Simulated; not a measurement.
# Band structure of MoS₂

Two layers of MoS₂, with a = 3.171 Å in the plane. These bands were calculated with the r²SCAN functional and spin–orbit coupling (a plane-wave cutoff of 500 eV and 12 × 12 × 1 k-points). Dots are the computed points. Zero is the top of the valence band.

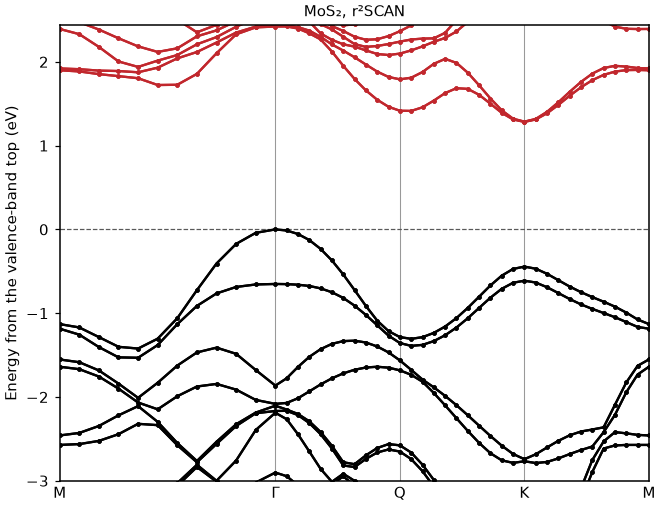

**Where on the path is the highest filled state?** At Γ.

**Where does the lowest empty state lie?** At K.

**Is the gap on this path direct, and how large is it?** Indirect, 1.28 eV; the smallest vertical gap is 1.73 eV.

The run (SCF and bands, r2SCAN+D3(BJ), spin-orbit, MoS2, 6 atoms, k-mesh 12×12×1, cutoff 500 eV) took 2.2 min on 4 threads of Arm Neoverse V2, shared host.
